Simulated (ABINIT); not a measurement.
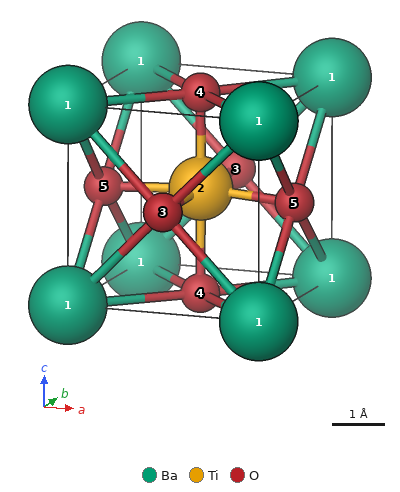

The structure as given in the input (ball-and-stick view of the cell of the calculation, seen slightly off an axis; atoms are numbered from 1 in the order of the input). An atom can appear more than once, as a periodic image.

## Dielectric calculation of BaTiO₃ (part 1 of 3)

- system: BaTiO₃ (Amm2, 5 atoms in the cell)
- method: Kohn-Sham DFT of a periodic cell, LDA, PseudoDojo NC SR LDA v0.4.1 standard, no spin polarisation (ABINIT 10.8.3)

The structure derives from an entry of the Crystallography Open Database.

### Input file
```
# Datasets
ndtset 3

# Pseudopotentials
pp_dirpath "./"
pseudos "Ba.upf, Ti.upf, O.upf"

# Structure
acell 3.9855 4.0178203211 4.0178203211 Angstrom
rprim
     1.0000000000     0.0000000000     0.0000000000
     0.0000000000     0.7060793598     0.7081327119
     0.0000000000    -0.7060793598     0.7081327119
ntypat 3
znucl 56 22 8
natom 5
typat 1 2 3 3 3
chkprim 0
chksymtnons 0
tolsym 1.0e-6
xred
            0.0            0.0            0.0
            1/2   0.5124000000   0.5124000000
            1/2   0.9918400000   0.5052400000
            1/2   0.5052400000   0.9918400000
            0.0   0.4874000000   0.4874000000

# Plane-wave basis
ecut 35.0

# k points
ngkpt 4 4 4
nshiftk 1
shiftk 0.0 0.0 0.0

# Exchange and correlation
ixc 7

# Bands and occupations
nband 20
occopt 1

# SCF cycle
nstep 80
diemac 6.0

# Output
prteig 0
prtebands 0
prtwf 0
prtden 0
prtpot 0

# Dataset 1: ground state
kptopt1 1
tolvrs1 1.0e-15
prtwf1 1

# Dataset 2: derivatives of the wave functions by k
iscf2 -3
rfelfd2 2
rfdir2 1 1 1
getwfk2 1
kptopt2 2
nqpt2 1
qpt2 0.0 0.0 0.0
tolwfr2 1.0e-18
prtwf2 1

# Dataset 3: response at q = 0 to electric field
rfelfd3 3
rfdir3 1 1 1
getwfk3 1
getddk3 2
kptopt3 2
nqpt3 1
qpt3 0.0 0.0 0.0
tolvrs3 1.0e-10
```

### File mrgddb.in
```
merged_DDB
BaTiO3
2
runo_DS1_DDB
runo_DS3_DDB
```

### File anaddb.abi
```
ddb_filepath "merged_DDB"
output_file "anaddb.abo"
outdata_prefix "ana"
asr 1
chneut 1
dipdip 1
dieflag 2
enunit 0
```

Run as:
```bash
abinit run.abi > log 2>&1
mrgddb < mrgddb.in > mrgddb.log 2>&1
anaddb anaddb.abi > anaddb.log 2>&1
```

### Log
```
.Version 10.8.3 of ABINIT
 DATASET    1 : space group Am m 2 (# 38); Bravais oC (1-face-center ortho.)
================================================================================
 Values of the parameters that define the memory need for DATASET  1.
     intxc =       0    ionmov =       0      iscf =       7    lmnmax =       6
     lnmax =       6     mgfft =      45  mpssoang =       3    mqgrid =    3001
     natom =       5  nloc_mem =       1    nspden =       1   nspinor =       1
    nsppol =       1      nsym =       4    n1xccc =    2501    ntypat =       3
    occopt =       1   xclevel =       1
       mpw =        4306          nfft =       91125          nkpt =          21
================================================================================
================================================================================

 DATASET    2 : space group Am m 2 (# 38); Bravais oC (1-face-center ortho.)
================================================================================
 Values of the parameters that define the memory need for DATASET  2 (RF).
     intxc =       0      iscf =      -3    lmnmax =       6     lnmax =       6
     mgfft =      45  mpssoang =       3    mqgrid =    3001     natom =       5
  nloc_mem =       1    nspden =       1   nspinor =       1    nsppol =       1
      nsym =       4    n1xccc =    2501    ntypat =       3    occopt =       1
   xclevel =       1
      nfft =       91125          nkpt =          36
================================================================================
================================================================================

 DATASET    3 : space group Am m 2 (# 38); Bravais oC (1-face-center ortho.)
================================================================================
 Values of the parameters that define the memory need for DATASET  3 (RF).
     intxc =       0      iscf =       7    lmnmax =       6     lnmax =       6
     mgfft =      45  mpssoang =       3    mqgrid =    3001     natom =       5
  nloc_mem =       1    nspden =       1   nspinor =       1    nsppol =       1
      nsym =       4    n1xccc =    2501    ntypat =       3    occopt =       1
   xclevel =       1
      nfft =       91125          nkpt =          36
================================================================================
================================================================================

--------------------------------------------------------------------------------
------------- Echo of variables that govern the present computation ------------
--------------------------------------------------------------------------------
 -outvars: echo values of preprocessed input variables --------
            acell      7.5315034748E+00  7.5925800300E+00  7.5925800300E+00 Bohr
              amu      1.37327000E+02  4.78800000E+01  1.59994000E+01
          chkprim           0
      chksymtnons           0
           diemac      6.00000000E+00
             ecut      3.50000000E+01 Hartree
           getddk1          0
           getddk2          0
           getddk3          2
           getwfk1          0
           getwfk2          1
           getwfk3          1
             iscf1          7
             iscf2         -3
             iscf3          7
              ixc           7
           jdtset        1    2    3
           kptopt1          1
           kptopt2          2
           kptopt3          2
         kptrlatt        4    0    0      0    4    0      0    0    4
          kptrlen      3.01260139E+01
            natom           5
            nband1         20
            nband2         20
            nband3         20
           ndtset           3
            ngfft          45      45      45
             nkpt1         21
             nkpt2         36
             nkpt3         36
             nqpt1          0
             nqpt2          1
             nqpt3          1
            nstep          80
             nsym           4
           ntypat           3
        optdriver1          0
        optdriver2          1
        optdriver3          1
           prtden           0
        prtebands           0
           prteig           0
            prtwf1          1
            prtwf2          1
            prtwf3          0
           rfelfd1          0
           rfelfd2          2
           rfelfd3          3
            rprim      1.0000000000E+00  0.0000000000E+00  0.0000000000E+00
                       0.0000000000E+00  7.0607935980E-01  7.0813271190E-01
                       0.0000000000E+00 -7.0607935980E-01  7.0813271190E-01
          spgroup          38
           tolsym      1.00000000E-06
           tolvrs1     1.00000000E-15
           tolvrs2     0.00000000E+00
           tolvrs3     1.00000000E-10
           tolwfr1     0.00000000E+00
           tolwfr2     1.00000000E-18
           tolwfr3     0.00000000E+00
            typat      1  2  3  3  3
           xangst      0.0000000000E+00  0.0000000000E+00  0.0000000000E+00
                       1.9927500000E+00 -4.9833444002E-17  2.9157097199E+00
                       1.9927500000E+00  1.3804355401E+00  4.2594171619E+00
                       1.9927500000E+00 -1.3804355401E+00  4.2594171619E+00
                       0.0000000000E+00  1.4082955070E-18  2.7734522199E+00
            xcart      0.0000000000E+00  0.0000000000E+00  0.0000000000E+00
                       3.7657517374E+00 -9.4171561074E-17  5.5098928333E+00
                       3.7657517374E+00  2.6086451052E+00  8.0491318919E+00
                       3.7657517374E+00 -2.6086451052E+00  8.0491318919E+00
                       0.0000000000E+00  2.6612928127E-18  5.2410651189E+00
             xred      0.0000000000E+00  0.0000000000E+00  0.0000000000E+00
                       5.0000000000E-01  5.1240000000E-01  5.1240000000E-01
                       5.0000000000E-01  9.9184000000E-01  5.0524000000E-01
                       5.0000000000E-01  5.0524000000E-01  9.9184000000E-01
                       0.0000000000E+00  4.8740000000E-01  4.8740000000E-01
            znucl       56.00000   22.00000    8.00000

================================================================================

 chkinp: Checking input parameters for consistency, jdtset=   1.

 chkinp: Checking input parameters for consistency, jdtset=   2.

 chkinp: Checking input parameters for consistency, jdtset=   3.

================================================================================
== DATASET  1 ==================================================================

--- !DatasetInfo
iteration_state: {dtset: 1, }
dimensions: {natom: 5, nkpt: 21, mband: 20, nsppol: 1, nspinor: 1, nspden: 1, mpw: 4306, }
cutoff_energies: {ecut:  35.0, pawecutdg:  -1.0, }
electrons: {nelect:   4.00000000E+01, charge:   0.00000000E+00, occopt:   1.00000000E+00, tsmear:   1.00000000E-02, }
meta: {optdriver: 0, ionmov: 0, optcell: 0, iscf: 7, paral_kgb: 0, }
...

 Exchange-correlation functional for the present dataset will be:
  LDA: Perdew-Wang 92 LSD fit to Ceperley-Alder data - ixc=7
  J.P.Perdew and Y.Wang, PRB 45, 13244 (1992)

 Real(R)+Recip(G) space primitive vectors, cartesian coordinates (Bohr,Bohr^-1):
 R(1)=  7.5315035  0.0000000  0.0000000  G(1)=  0.1327756  0.0000000  0.0000000
 R(2)=  0.0000000  5.3609640  5.3765543  G(2)=  0.0000000  0.0932668  0.0929964
 R(3)=  0.0000000 -5.3609640  5.3765543  G(3)=  0.0000000 -0.0932668  0.0929964
 Unit cell volume ucvol=  4.3416880E+02 bohr^3
 Angles (23,13,12)=  8.98336200E+01  9.00000000E+01  9.00000000E+01 degrees

 getcut: wavevector=  0.0000  0.0000  0.0000  ngfft=  45  45  45
         ecut(hartree)=     35.000   => boxcut(ratio)=   2.17604

--- Pseudopotential description ------------------------------------------------
- pspini: atom type   1  psp file is ./Ba.upf
  56.00000  10.00000  180309                  znucl, zion, pspdat
12 -1012 2 -1 1912                            pspcod,pspxc,lmax,lloc,mmax
     nproj     2     2     2

- pspini: atom type   2  psp file is ./Ti.upf
  22.00000  12.00000  180309                  znucl, zion, pspdat
12 -1012 2 -1 1568                            pspcod,pspxc,lmax,lloc,mmax
     nproj     2     2     2

- pspini: atom type   3  psp file is ./O.upf
   8.00000   6.00000  201201                  znucl, zion, pspdat
12 -1012 2 -1 926                             pspcod,pspxc,lmax,lloc,mmax
     nproj     2     2     1

   2.38488445E+03                                ecore*ucvol(ha*bohr**3)
--------------------------------------------------------------------------------

================================================================================

--- !BeginCycle
iteration_state: {dtset: 1, }
solver: {iscf: 7, nstep: 80, nline: 4, wfoptalg: 0, }
tolerances: {tolvrs: 1.00E-15, }
...

     iter   Etot(hartree)      deltaE(h)  residm     vres2
 ETOT  1  -136.80865232262    -1.368E+02 2.402E-01 1.408E+03
 ETOT  2  -133.23834924286     3.570E+00 8.579E-02 1.560E+04
 ETOT  3  -137.30698730095    -4.069E+00 5.561E-02 2.169E+02
 ETOT  4  -137.33583117665    -2.884E-02 9.043E-02 2.093E+02
 ETOT  5  -137.38140192099    -4.557E-02 6.092E-03 5.661E+01
 ETOT  6  -137.38999035800    -8.588E-03 2.128E-03 1.534E+01
 ETOT  7  -137.39191246903    -1.922E-03 3.643E-04 6.566E+00
 ETOT  8  -137.39331252128    -1.400E-03 1.663E-04 3.186E-01
 ETOT  9  -137.39342902356    -1.165E-04 5.007E-05 5.985E-02
 ETOT 10  -137.39344685579    -1.783E-05 3.333E-05 4.688E-03
 ETOT 11  -137.39344966524    -2.809E-06 8.846E-06 1.900E-03
 ETOT 12  -137.39345077289    -1.108E-06 5.789E-06 1.088E-04
 ETOT 13  -137.39345103274    -2.598E-07 1.635E-06 8.595E-05
 ETOT 14  -137.39345115787    -1.251E-07 1.060E-06 1.540E-05
 ETOT 15  -137.39345120128    -4.341E-08 3.101E-07 7.138E-06
 ETOT 16  -137.39345121839    -1.711E-08 1.985E-07 9.149E-06
 ETOT 17  -137.39345122593    -7.536E-09 5.928E-08 9.023E-06
 ETOT 18  -137.39345122928    -3.352E-09 3.819E-08 6.441E-06
 ETOT 19  -137.39345123183    -2.550E-09 1.107E-08 1.928E-06
 ETOT 20  -137.39345123263    -8.009E-10 7.666E-09 2.774E-07
 ETOT 21  -137.39345123275    -1.249E-10 2.108E-09 7.307E-07
 ETOT 22  -137.39345123255     2.003E-10 1.559E-09 2.158E-06
 ETOT 23  -137.39345123271    -1.558E-10 3.973E-10 1.820E-06
 ETOT 24  -137.39345123310    -3.898E-10 2.718E-10 8.312E-09
 ETOT 25  -137.39345123312    -1.725E-11 9.600E-11 4.377E-09
 ETOT 26  -137.39345123312    -3.638E-12 5.416E-11 3.647E-09
 ETOT 27  -137.39345123312    -4.405E-12 1.919E-11 3.130E-09
 ETOT 28  -137.39345123312     1.450E-12 1.104E-11 5.399E-10
 ETOT 29  -137.39345123313    -5.400E-12 3.734E-12 9.771E-11
 ETOT 30  -137.39345123313     1.194E-12 2.245E-12 5.638E-11
 ETOT 31  -137.39345123313     2.558E-13 7.434E-13 9.254E-12
 ETOT 32  -137.39345123312     5.002E-12 4.561E-13 6.022E-13
 ETOT 33  -137.39345123312    -8.811E-13 1.480E-13 9.006E-14
 ETOT 34  -137.39345123313    -4.178E-12 9.208E-14 1.009E-14
 ETOT 35  -137.39345123312     2.615E-12 2.981E-14 3.564E-14
 ETOT 36  -137.39345123313    -1.393E-12 1.853E-14 5.554E-15
 ETOT 37  -137.39345123313     2.274E-13 6.017E-15 4.404E-15
 ETOT 38  -137.39345123313    -2.558E-13 3.737E-15 3.025E-15
 ETOT 39  -137.39345123312     2.501E-12 1.213E-15 2.047E-15
 ETOT 40  -137.39345123312     8.527E-13 7.536E-16 4.552E-15
 ETOT 41  -137.39345123312    -1.677E-12 2.449E-16 3.014E-15
 ETOT 42  -137.39345123313    -1.080E-12 1.525E-16 2.409E-15
 ETOT 43  -137.39345123313    -3.979E-13 4.940E-17 1.123E-15
 ETOT 44  -137.39345123313     1.705E-13 3.070E-17 4.189E-15
 ETOT 45  -137.39345123312     2.700E-12 1.008E-17 5.169E-16

 At SCF step   45       vres2   =  5.17E-16 < tolvrs=  1.00E-15 =>converged.

 Cartesian components of stress tensor (hartree/bohr^3)
  sigma(1 1)=  3.31295302E-04  sigma(3 2)=  0.00000000E+00
  sigma(2 2)=  3.22982051E-04  sigma(3 1)=  0.00000000E+00
  sigma(3 3)=  3.45042267E-04  sigma(2 1)=  0.00000000E+00

--- !ResultsGS
iteration_state: {dtset: 1, }
comment   : Summary of ground state results
lattice_vectors:
- [  7.5315035,   0.0000000,   0.0000000, ]
- [  0.0000000,   5.3609640,   5.3765543, ]
- [  0.0000000,  -5.3609640,   5.3765543, ]
lattice_lengths: [   7.53150,    7.59258,    7.59258, ]
lattice_angles: [ 89.834,  90.000,  90.000, ] # degrees, (23, 13, 12)
lattice_volume:   4.3416880E+02
convergence: {deltae:  2.700E-12, res2:  5.169E-16, residm:  1.008E-17, diffor: null, }
etotal    :  -1.37393451E+02
entropy   :   0.00000000E+00
fermie    :   2.29184811E-01
cartesian_stress_tensor: # hartree/bohr^3
- [  3.31295302E-04,   0.00000000E+00,   0.00000000E+00, ]
- [  0.00000000E+00,   3.22982051E-04,   0.00000000E+00, ]
- [  0.00000000E+00,   0.00000000E+00,   3.45042267E-04, ]
pressure_GPa:  -9.8003E+00
xred      :
- [  0.0000E+00,   0.0000E+00,   0.0000E+00, Ba]
- [  5.0000E-01,   5.1240E-01,   5.1240E-01, Ti]
- [  5.0000E-01,   9.9184E-01,   5.0524E-01,  O]
- [  5.0000E-01,   5.0524E-01,   9.9184E-01,  O]
- [  0.0000E+00,   4.8740E-01,   4.8740E-01,  O]
cartesian_forces: # hartree/bohr
- [ -0.00000000E+00,  -5.22981245E-20,   3.25311017E-03, ]
- [ -0.00000000E+00,  -9.66588136E-20,   6.30027833E-03, ]
- [ -0.00000000E+00,  -1.51626015E-03,  -6.66925686E-03, ]
- [ -0.00000000E+00,   1.51626015E-03,  -6.66925686E-03, ]
- [ -0.00000000E+00,  -3.81198654E-20,   3.78512521E-03, ]
force_length_stats: {min:   3.25311017E-03, max:   6.83944675E-03, mean:   5.40348144E-03, }
...

 Integrated electronic density in atomic spheres:
 ------------------------------------------------
 Atom  Sphere_radius  Integrated_density
    1        2.00000          5.26751448
    2        2.00000          9.40060080
    3        2.00000          6.18264682
    4        2.00000          6.18264682
    5        2.00000          6.18013019
================================================================================

 ----iterations are completed or convergence reached----
```
